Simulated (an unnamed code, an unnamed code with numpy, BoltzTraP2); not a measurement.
## ZnS: |S| of electrons against n = N_ionised, fitted and tested on a withheld row

The database entry behind the starting cell differs from later determinations by our own check (about 0.1 % short), so it need not match the best structure at ambient conditions.

System: ZnS, 1 Zn and 1 S in the cell, space group F-43m. Cell as run: a = 3.821, b = 3.821, c = 3.821 Å, angles 60.0, 60.0, 60.0°, 2 atoms. From the study “ZnS: polar coupling, polarons and model mobilities”.

Method: DFT PBEsol, scalar-relativistic, plane waves, PAW (unnamed code). Settings shared by all rows: cutoff 420 eV. The relaxation-time mobilities include in-scattering, computed again from the inputs after a first pass without it. The continuum model cannot tell whether a carrier traps itself on a few atoms, as holes do in many halides and oxides. Two models stand side by side: the polaron model dresses the carrier and counts polar modes alone, while the relaxation-time model keeps the bare mass and adds acoustic and impurity scattering, so their mobilities need not agree. Hellwarth's formula also reads low where kT is well under the phonon energy, by about 3kT/2ħω. These are closed-form models on parabolic, isotropic bands, good for trends.

Parabolic valleys; elastic rates added, polar scattering with in-scattering (Rode's ladder).

Computed values, one withheld:

```
n = N_ionised (cm⁻³)  |S| of electrons (μV/K)
            1.000e15                      811
            1.000e16                      616
            1.000e17                        ?
            1.000e18                      257
            1.000e19                      109
            1.000e20                       30
```

Fit the rows given and predict the |S| of electrons at n = N_ionised = 1.000e17 cm⁻³.

**Law.** For a non-degenerate semiconductor the Seebeck coefficient moves by (k/e) ln 10 = 198 μV/K for each decade of carriers, a straight line in log10 n. Only rows with |S| over 200 μV/K (a picked bound, near the onset of degeneracy) and past any maximum of |S| are used. In symbols, S = c0 + c1 log10 n, with |S| of electrons in μV/K.

**Fit.** Least squares on 3 rows: the means are 16.3333 for log10 n and 561.333 for the value; the sums about the means are Sxx = 4.66667 and Sxy = -858.333. So c1 = Sxy/Sxx = -183.93 and c0 = 561.333 − c1 × 16.3333 = 3565.5.

```
n = N_ionised (cm⁻³)  log10 n  computed    fit  computed − fit
            1.000e15       15       811  806.5             4.5
            1.000e16       16       616  622.6            -6.6
            1.000e18       18       257  254.8             2.2
```

The slope is -184 μV/K a decade, 93 % of the non-degenerate 198.

**Prediction.** At n = N_ionised = 1.000e17 cm⁻³, log10 n = 17, so the law predicts 438.7 μV/K. The computed value is 430 μV/K, 8.7 below the prediction (2.0 % of it). The row lies between fitted rows, so this is an interpolation.

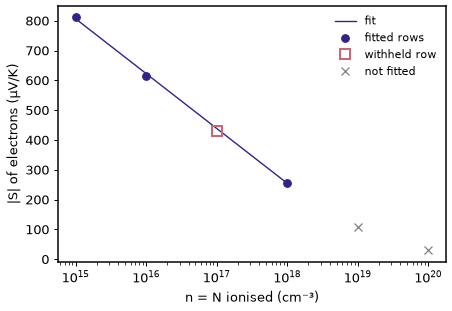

The rows, the fitted law and the withheld row.

Wall times in the study that this comes from, which may hold more runs than are used here (PBEsol, ZnS, 2 atoms), all on 4 threads of Intel Xeon Platinum 8375C at 2.90GHz (Ice Lake), shared host:

| program | run | k-mesh | cutoff | dense mesh | runs | wall time |
| --- | --- | --- | --- | --- | --- | --- |
| unnamed code | SCF | 6×6×6 | 420 eV | – | 1 | 0.48 s |
| unnamed code | SCF | 10×10×10 | 420 eV | – | 2 | 0.93 to 1.6 s each |
| unnamed code | SCF, dense-mesh levels and bands, from a saved state | 10×10×10 | 420 eV | 22×22×22 | 1 | 3.2 s |
| unnamed code | SCF and states at listed k-points, from a saved state | 10×10×10 | 420 eV | – | 1 | 1.6 s |
| BoltzTraP2 | BoltzTraP2 interpolation and integration | – | – | 22×22×22 | 1 | 10 s |
| unnamed code | SCF and states at listed k-points | 8×8×8 | 420 eV | – | 4 | 0.77 to 1.2 s each |
| unnamed code | relaxation of atoms and states at listed k-points | 8×8×8 | 420 eV | – | 2 | 3.3 to 3.7 s each |
| unnamed code | DFPT phonons | 10×10×10 | 420 eV | – | 1 | 15 s |

[Launcher and loader lines and one remark on files are left out of these logs.]

[Logs are printed without paths, hosts, clocks, repeated set-up lines and the standing remarks that a program may print on its own settings, such as how far it seeks lower states.]

[Hosts, paths, dates, database ids (printed as entryN), source tags and the programs' standing remarks are cut or masked in the printed files.]
